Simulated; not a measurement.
# Monte Carlo simulation of the spins in SrMn₂P₂

SrMn₂P₂ in the trigonal space group P3̄m1, with a = 3.852 Å and c = 7.126 Å. Classical Heisenberg spins (512 of them), simulated by Monte Carlo with exchange couplings computed with PBEsol.

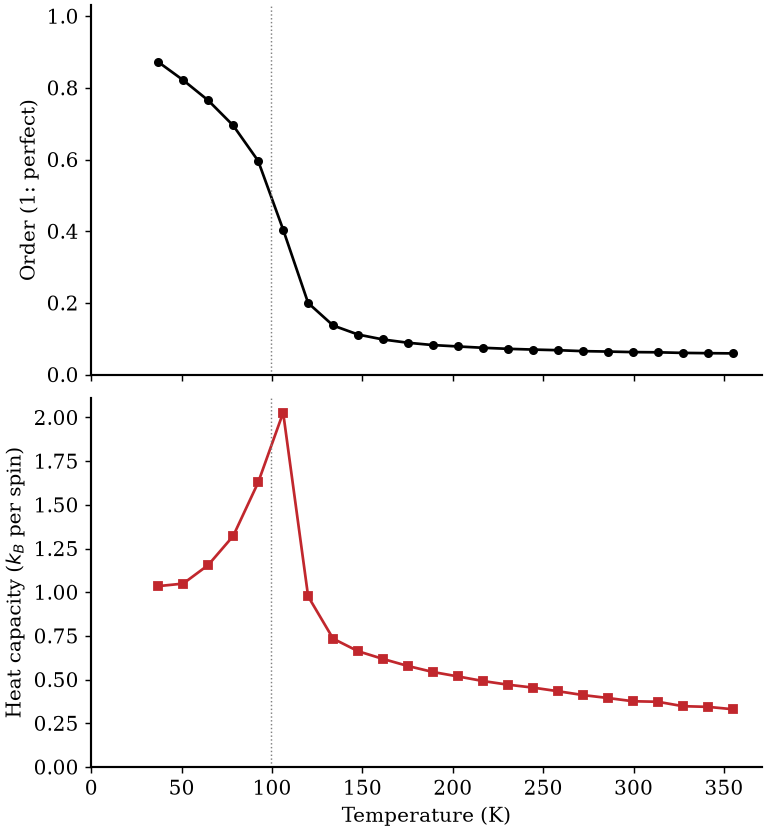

The heat capacity peaks near 100 K, where the antiferromagnetic order breaks down; the grid of temperatures makes this uncertain by some 14 K. Mean-field theory with the same couplings puts the transition at 307 K, about 210 % higher, because it leaves out the fluctuations of neighbouring spins. Couplings and temperature belong to the order that was computed; the real material may order differently. Above the peak a little order remains because the simulated piece of crystal is finite, and the scatter of the points is statistical. Towards low temperature the heat capacity tends to one k_B per spin, not to zero: the spins are classical vectors.

Run time: 14 min on 8 threads of Arm Neoverse V1, shared host (SCF, exchange couplings and bands, from a saved state, PBEsol, spin-polarised, SrMn2P2, 5 atoms, k-mesh 14×14×6, cutoff 420 eV). The earlier runs whose files it reads are not counted.
